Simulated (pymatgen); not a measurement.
# Li₂Ti₃MnO₈ in two crystal structures

Li₂Ti₃MnO₈ is shown here in two structures: trigonal R3̄m with a = 5.977 Å and c = 30.598 Å, and cubic P4₃32 with a = 8.563 Å; both cells were computed by DFT. Both X-ray powder patterns were calculated from the crystal structure from 0° to 60° for Co Kα radiation (1.7903 Å) (kinematic theory, neutral, spherical atoms, B factors of 0.3 to 0.6 Å²). Lines under 2 % of the strongest are left out.

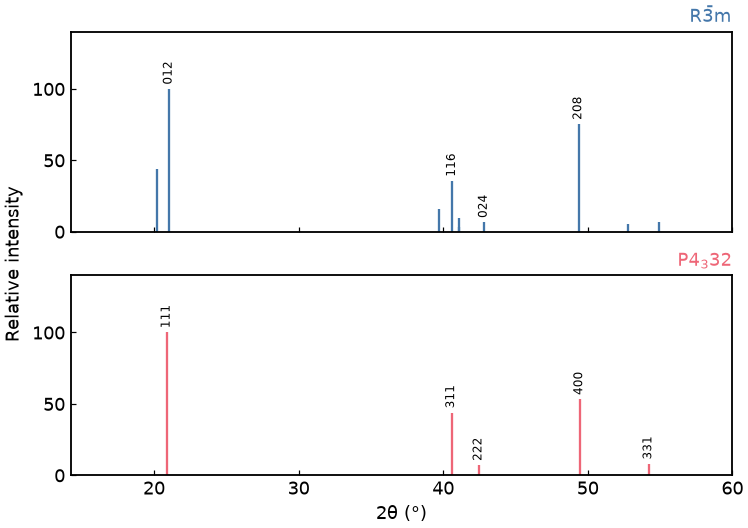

A line at 20.22° (44 %) points to R3̄m: P4₃32 has none within 0.6° of it. Both take about 11.3 Å³ an atom, so the density would hardly tell them apart. The simulation doesn't tell which of the two is stable.

Measured cost of the runs behind these results (pymatgen, X-ray powder pattern, Li2Ti3MnO8): 2 runs, 1.6 s each, on 1 thread of Arm Neoverse V1, shared host.
